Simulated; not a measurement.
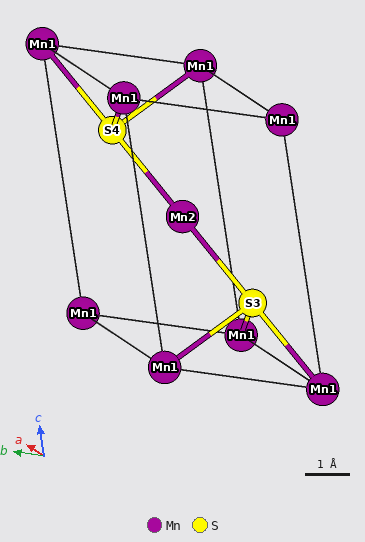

**Figure 1.** The input geometry (ball-and-stick view of the reduced cell, seen at an oblique angle; atoms are numbered from 1 in the order of the input). An atom can appear more than once, as a periodic image. Near neighbours in the periodic cell (some may lie outside the picture): Mn has 6 S at 2.58 Å; S has 6 Mn at 2.58 Å.

**MnS: single-point calculation**

System: MnS (R-3m, 4 atoms in the cell).
Method: DFT PBE, scalar-relativistic, plane waves, PAW; levels and slopes on a dense k mesh at the converged density, spin-polarised.

The structure derives from a Materials Project entry. Figures and captions count atoms from 1; the log counts them from 0 in places.

Input
```yaml
crystal:
  lattice:
    - [1.82999601, 1.05654869, 5.94184056]
    - [-1.82999601, 1.05654869, 5.94184056]
    - [0.0, -2.11309738, 5.94184056]
  atoms:
    - { symbol: Mn, position: [0.0, 0.0, 0.0], spin: -4.0 }
    - { symbol: Mn, position: [0.5, 0.5, 0.5], spin: 4.0 }
    - { symbol: S, position: [0.74999955, 0.74999955, 0.74999955] }
    - { symbol: S, position: [0.25000045, 0.25000045, 0.25000045] }
basis:
  ecutwfc: 420
kpoints:
  mp_grid: { grid: [12, 12, 12] }
hamiltonian:
  xc: pbe
  pseudopotentials: { kind: paw }
scf:
  occupations: { method: gaussian, width: 0.05 }
output:
  forces: true
  eigenvalues: true
  eigenstates:
    nscf_kmesh: { grid: [18, 18, 18] }
    top_band: c6
    de_dk: true
    localisation: true
  stress: true
  populations: true
checkpoint:
  write: ck
  compress: false
  write_wavefunctions: false
  write_every: 100000
magnetization:
  spin_polarized: true
```

Hardware: 1 thread of Arm Neoverse N1, 98 GiB of memory available, shared host.

Launch command:
```bash
dft run input.yaml --threads 1 --pin off --max-ram 3072MiB --backend cpu --events-out ev --progress --plain --runs-dir out
```

Log
```
basis.fft_grid_basis auto: the FFT boxes are laid along the combinations [[1, 0, -1], [0, 1, -1], [0, 0, 1]] of the cell's own vectors, 3.660, 3.660 and 6.306 Å long. The dense box has 25×25×45 points. Along the cell's own vectors, as sized, it would have 45×45×45, 3.24 times as many. Of the 12 symmetry operations that the crystal satisfies within crystal.symmetry.tolerance (time reversal apart; of a slab, those that keep its plane) the dense box along the cell's own vectors carries 12, and the one as laid loses 8 of those. basis.fft_grid_basis: typed keeps the cell's own vectors: state it where this run's energies or levels are differenced outside the engine with another run's, or held beside a run that keeps those vectors.
Engine: dft, aarch64-unknown-linux-gnu
Pseudopotentials: kind: paw
Pseudopotential: Mn, paw, valence charge 15, recommended cutoff 420 eV (normal), Mn.paw
Pseudopotential: S, paw, valence charge 6, recommended cutoff 420 eV (normal), S.paw
Functional definition: PBE
  parameter kappa = 0.804
  parameter beta = 0.06672455060314922
  exchange = pbe_x(kappa = kappa, mu = beta*pi^2/3)
  correlation = pbe_c(beta = beta)
Crystal: 4 atoms, lattice volume = 68.931 Å³
Basis set: ecut = 420 eV, 1309 PW (Γ), FFT grids on a1−a3, a2−a3, a3, exchange–correlation on 50×50×90 points (8 copies of the dense FFT grid, shifted against one another)
Bands: 30, of which v1, the nominal top of the filled ones, is band 21 counted from 1 (20 counted from 0)
Symmetry: 12 space group operations
Space group: R-3m (ITA 166), of the structure as read, at distance tolerance 4.1e-5 Å
Magnetic group: BNS 166.102 (UNI 1332), of the structure as read, at distance tolerance 4.1e-5 Å
k-points: 189 of 1728
Non-local potential: Mn, projectors of the file, l = 0: 3, l = 1: 2, l = 2: 3, l = 3: 1
Non-local potential: S, projectors of the file, l = 0: 2, l = 1: 2, l = 2: 2
PAW form: soft (Blöchl's): semilocal exchange-correlation on the pseudo side does not see the compensation charge
PAW one-centre angular grid: Mn, 590 points (default); XC on 64 Gauss nodes
PAW one-centre angular grid: S, 110 points (default); XC on 64 Gauss nodes
Initial density: superposition of atomic densities (chi_scale 0.1, normalization cell, long waves kept (reshape's long-wave potential 0.00 eV rms))
Starting moments: Σ|m| = 8 μB on 2 of 4 sites
Starting magnetic order: antiferromagnet; a translation exchanges its spin sublattices: spin-degenerate at every k-point
Initial wavefunctions: pseudopotential atomic-orbital guess
Functional: x = pbe(κ = 0.804, μ = 0.2195149727645171), c = pbe(β = 0.06672455060314922)
the translation (0.5, 0.5, 0.5) carries every atom to within crystal.symmetry.tolerance of an atom of its element with the starting moment reversed, but both spin channels are solved: the dense FFT box has an odd point count along it
SCF iter   1: F=—  HF=-9603.552631 eV  |F-HF|=—  |Δ(HF+E_count)|=         —  Δρ=6.43e-2 (↑6.43e-2 ↓6.43e-2)  dr2=4.14e0  dr2_m=1.47e0  M=0.000 μB ∫|m|=8.796 μB  β_m=0.30  ethr=3.10e-3  ⟨swp⟩=4.1  Hψ=41752  notcnv=0  defer=4
Mixer restart at iter 1: flushing history
preconditioner: auto → Resta (q_TF=auto, 2.512 Å⁻¹)  ε∞=9.4  [insulator: Δε(μ)=0.474 eV  Ē_g=7.870 eV  σ=0.050 eV  W_gap=1.00  n_scr=22 (ndim 8)  ℏωp=22.8 eV  f_vac=0.000  D(μ)=0.00/eV (n_scr^D=0)  ε∞_Penn≈9.4]
spin=Collinear: Resta preconditioning applied to the charge; magnetization (m = ρ↑ − ρ↓) channel mixes plain (no charge-response kernel on spin).
SCF iter   2: F=—  HF=-9603.654751 eV  |F-HF|=—  |Δ(HF+E_count)|=   1.02e-1  Δρ=3.48e-2 (↑3.48e-2 ↓3.48e-2)  dr2=9.64e-1  dr2_m=5.33e-1  M=0.000 μB ∫|m|=8.834 μB  β_m=0.45  ethr=3.10e-3  ⟨swp⟩=3.3  Hψ=22485  notcnv=0  defer=1318
SCF iter   3: F=—  HF=-9603.920261 eV  |F-HF|=—  |Δ(HF+E_count)|=   2.66e-1  Δρ=8.96e-3 (↑8.96e-3 ↓8.96e-3)  dr2=1.02e-1  dr2_m=2.86e-2  M=0.000 μB ∫|m|=8.828 μB  β_m=0.57  ethr=2.29e-3  ⟨swp⟩=2.8  Hψ=17677  notcnv=0  defer=1318
SCF iter   4: F=—  HF=-9603.947008 eV  |F-HF|=—  |Δ(HF+E_count)|=   2.67e-2  Δρ=2.55e-3 (↑2.55e-3 ↓2.55e-3)  dr2=1.06e-2  dr2_m=9.51e-4  M=0.000 μB ∫|m|=8.832 μB  β_m=0.78  ethr=2.44e-4  ⟨swp⟩=2.5  Hψ=19916  notcnv=0  defer=1196
SCF iter   5: F=—  HF=-9603.950361 eV  |F-HF|=—  |Δ(HF+E_count)|=   3.35e-3  Δρ=7.06e-4 (↑7.05e-4 ↓7.06e-4)  dr2=1.05e-3  dr2_m=1.12e-5  M=0.000 μB ∫|m|=8.844 μB  β_m=0.89  ethr=2.54e-5  ⟨swp⟩=2.0  Hψ=17778  notcnv=0  defer=1196
SCF iter   6: F=—  HF=-9603.950608 eV  |F-HF|=—  |Δ(HF+E_count)|=   2.47e-4  Δρ=2.67e-4 (↑2.62e-4 ↓2.67e-4)  dr2=1.02e-4  dr2_m=1.20e-5  M=0.000 μB ∫|m|=8.845 μB  β_m=0.95  ethr=2.51e-6  ⟨swp⟩=2.0  Hψ=17363  notcnv=0  defer=1196
SCF iter   7: F=—  HF=-9603.950628 eV  |F-HF|=—  |Δ(HF+E_count)|=   2.01e-5  Δρ=5.24e-5 (↑5.24e-5 ↓4.85e-5)  dr2=6.11e-6  dr2_m=4.61e-8  M=0.000 μB ∫|m|=8.844 μB  β_m=0.97  ethr=2.44e-7  ⟨swp⟩=2.1  Hψ=15499  notcnv=0  defer=1196
SCF iter   8: F=—  HF=-9603.950633 eV  |F-HF|=—  |Δ(HF+E_count)|=   5.61e-6  Δρ=1.52e-5 (↑1.10e-5 ↓1.52e-5)  dr2=3.14e-7  dr2_m=1.90e-8  M=0.000 μB ∫|m|=8.844 μB  β_m=0.84  ethr=1.45e-8  ⟨swp⟩=2.0  Hψ=15752  notcnv=0  defer=1196
SCF iter   9: F=—  HF=-9603.950633 eV  |F-HF|=—  |Δ(HF+E_count)|=   2.77e-8  Δρ=6.16e-6 (↑6.16e-6 ↓5.15e-6)  dr2=5.44e-8  dr2_m=3.27e-9  M=0.000 μB ∫|m|=8.844 μB  β_m=0.79  ethr=7.47e-10  ⟨swp⟩=2.0  Hψ=18421  notcnv=0  defer=1196
SCF iter  10: F=—  HF=-9603.950633 eV  |F-HF|=—  |Δ(HF+E_count)|=   1.95e-8  Δρ=1.51e-6 (↑1.49e-6 ↓1.51e-6)  dr2=3.88e-9  dr2_m=1.67e-10  M=0.000 μB ∫|m|=8.844 μB  β_m=0.90  ethr=1.29e-10  ⟨swp⟩=2.0  Hψ=15443  notcnv=0  defer=1196
SCF iter  11: F=—  HF=-9603.950633 eV  |F-HF|=—  |Δ(HF+E_count)|=   2.92e-9  Δρ=2.24e-7 (↑2.24e-7 ↓2.10e-7)  dr2=7.83e-11  dr2_m=4.53e-12  M=0.000 μB ∫|m|=8.844 μB  β_m=0.94  ethr=9.25e-12  ⟨swp⟩=2.0  Hψ=15854  notcnv=0  defer=1196
SCF iter  12: F=—  HF=-9603.950633 eV  |F-HF|=—  |Δ(HF+E_count)|=  7.82e-11  Δρ=2.72e-8 (↑2.72e-8 ↓1.70e-8)  dr2=7.51e-13  dr2_m=6.64e-14  M=0.000 μB ∫|m|=8.844 μB  β_m=0.97  ethr=1.00e-12  ⟨swp⟩=2.2  Hψ=14100  notcnv=0  defer=1196
SCF iter  13: F=-9603.950633 eV  HF=-9603.950633 eV  |F-HF|=0.00e0  |Δ(HF+E_count)|=  1.82e-12  Δρ=9.46e-9 (↑6.75e-9 ↓9.46e-9)  dr2=1.47e-13  dr2_m=7.32e-15  M=0.000 μB ∫|m|=8.844 μB  ethr=1.00e-12  ⟨swp⟩=8.7  Hψ=57678  notcnv=0
SCF 1 converged in 13 iterations: F = -9603.950633 eV  dr2 = 1.47e-13
  greatest PAW one-centre occupation: 1.003 electrons in one spin orbital (limit 2), on the Mn atom at site 1 (counted from 0), in its partial waves of l = 1
```

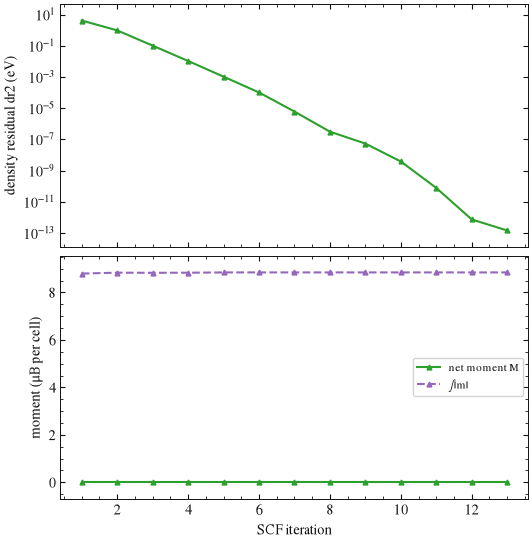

**Figure 2.** Convergence of the self-consistent field: density residual dr2 and magnetic moment against the SCF iteration. The residual falls at every step. The net moment stays at 0.0 μB per cell.

```
NSCF: frozen V_eff on 580 k-points
SCF converged after 13 iterations
Magnetization: 0.0000 μB (21.0000 up, 21.0000 down)
Absolute magnetization: 8.8474 μB (∫|ρ↑−ρ↓|, with the PAW one-centre terms)
Spin contamination: 4.6385 ħ² per cell (⟨S²⟩ above its minimum at these occupations)
Per-site moments (μB) at R_I (Å): [(-4.1185548931771345, 1.065476283509691), (4.118563635753941, 1.0654800893372252), (-1.0643086289265686e-6, 1.065476283509691), (-1.064308629045696e-6, 1.065476283509691)]
Free energy (F): -9603.950633 eV
Harris-Foulkes:  -9603.950633 eV  (|F-HF|=0.00e0)
Internal energy: -9603.950633 eV  (E = F + TS)
E sigma→0 (E₀):  -9603.950633 eV
Fermi energy:    10.694999 eV
--- Per-component energies (eV) ---
  E_band       = -578.010083
  E_kinetic    = 814.077754
  E_local      = -4866.163256  (includes V_loc(G=0)·N_el)
  E_nonlocal   = 562.013677
  E_hartree    = 2000.484959
  E_xc         = -416.568862
  E_vxc        = -459.145432  (∫ρ·V_xc dr)
  E_paw        = -3815.452374  (= ΣΔE_a)
  E_vpaw       = -629.762752  (= ΣTr[D̂ρ^β])
  E_aug_tail   = -0.000015  (compensation charges beyond the density's cutoff)
  E_ewald      = -3882.342517
  E_smearing   = -0.000000  (= −TS)
  E_closure    = -0.000000  (closes the sum)
  Σ components = -9603.950633   (vs F -9603.950633, Δ=0.00e0)
--- Forces (eV/Å), atoms counted from 1 ---
  atom   1  Mn     0.00000000     0.00000000     0.00000000
  atom   2  Mn     0.00000000     0.00000000     0.00000000
  atom   3  S      0.00000000     0.00000000     0.00007183
  atom   4  S      0.00000000    -0.00000000    -0.00007183
  max |Σ_I F_I| component: 3.97e-23 eV/Å
--- Stress (GPa, compression-positive) ---
       -1.388596       0.000000      -0.000000
        0.000000      -1.388596      -0.000000
       -0.000000      -0.000000      -1.676857
  P = ⅓ Tr σ = -1.4847 GPa (-14.847 kbar)
--- Band table (eV; the first three rows and the last of 378) ---
  k-point 0 ↑: bands = ["-71.0666", "-66.4880", "-39.8241", "-39.8212", "-39.8212", "-35.3373", "-35.3373", "-35.3197", "-3.8990", "-2.5002", "3.8230", "6.2258", "6.2258", "7.6463", "7.6463", "7.8414", "8.8946", "8.8946", "8.9513", "9.0624", "9.0624", "11.5662", "11.5662", "11.6919", "13.0892", "13.1042", "13.1042", "13.7391", "16.4101", "16.4101"]
  k-point 1 ↑: bands = ["-71.0666", "-66.4880", "-39.8241", "-39.8216", "-39.8213", "-35.3380", "-35.3375", "-35.3196", "-3.8334", "-2.4843", "3.9185", "6.1634", "6.2408", "7.5209", "7.5777", "7.8102", "8.2618", "8.7306", "8.7837", "9.1645", "9.5572", "11.5544", "11.6398", "11.6999", "12.6949", "12.9933", "13.5275", "14.2691", "16.3197", "16.6979"]
  k-point 2 ↑: bands = ["-71.0665", "-66.4879", "-39.8239", "-39.8229", "-39.8216", "-35.3397", "-35.3379", "-35.3194", "-3.6447", "-2.4399", "4.1889", "5.9820", "6.2772", "6.8711", "7.4189", "7.6852", "7.8330", "8.4432", "8.6017", "9.3120", "9.7752", "11.4790", "11.7472", "11.8198", "12.3599", "12.7632", "14.5104", "14.8336", "16.4616", "17.4263"]
  k-point 188 ↓: bands = ["-71.0666", "-66.4880", "-39.8241", "-39.8212", "-39.8212", "-35.3373", "-35.3373", "-35.3197", "-3.3264", "-3.2751", "5.5540", "6.1121", "6.4447", "6.4447", "7.6689", "7.6689", "7.7678", "7.7678", "8.1665", "10.3028", "10.3028", "11.4784", "11.4784", "11.5151", "12.5791", "12.5791", "14.6838", "15.0174", "17.8965", "18.3388"]
--- Löwdin populations: 4 sites ---
  site symbol       q [e]    m [muB]
     0     Mn     14.0149    -4.3655
     1     Mn     14.0149     4.3655
     2      S      6.8485    -0.0000
     3      S      6.8485    -0.0000
  spilling = 0.006505 (of n_electrons = 42.000000)
--- Fermi surface from the table of eigenstates not read: on its mesh, or on one of the eight of every second point, the electrons fill whole bands (an insulator's do; a metal wants a denser output.eigenstates.nscf_kmesh) ---
```

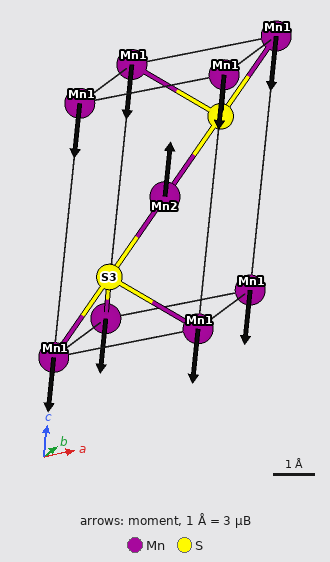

**Figure 3.** Magnetic moments of the sites as black arrows (ball-and-stick view of the reduced cell, seen slightly off an axis; atoms are numbered from 1 in the order of the input); small moments hardly show. The run is collinear, so the axis drawn is arbitrary. Site moments: Mn2 (4.12 μB); Mn1 (−4.12 μB). They are counted near the atoms and needn't add up to the moment of the cell.

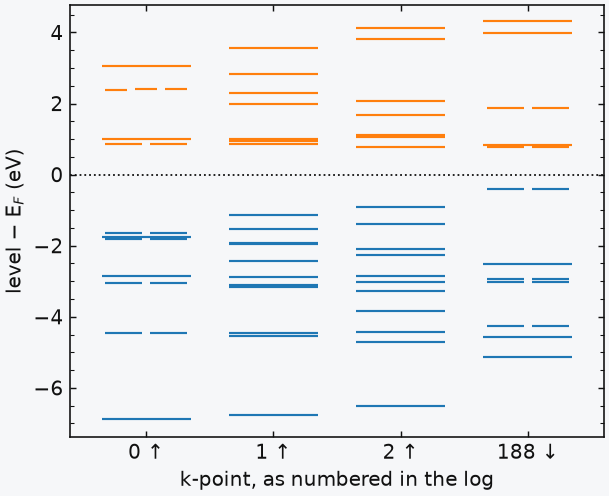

**Figure 4.** Kohn–Sham levels near the Fermi level (dotted) at the few k-points that the log prints; levels within 0.02 eV of each other stand side by side. Among these points the highest filled and lowest empty levels are 1.18 eV apart; the gap on the full mesh, 0.79 eV, has an edge at a point that isn't printed.

Summary

| quantity | value |
| --- | --- |
| outcome | converged |
| space group (tolerance 0.01 Å) | R-3m (166) |
| electrons treated | 42 |
| free energy | −9603.9506 eV |
| Fermi energy | 10.695 eV |
| gap on the k-point mesh | 0.79 eV |
| net moment of the cell | 0.00 μB |
| integrated absolute moment | 8.85 μB |
| pressure | −1.48 GPa |
| largest force (length of the vector) | under 0.001 eV/Å |
| wall time | 4.3 min |
| peak memory | 1.1 GiB |

Notes

Semilocal DFT without U tends to delocalise the d electrons of such compounds and to underestimate the gap.
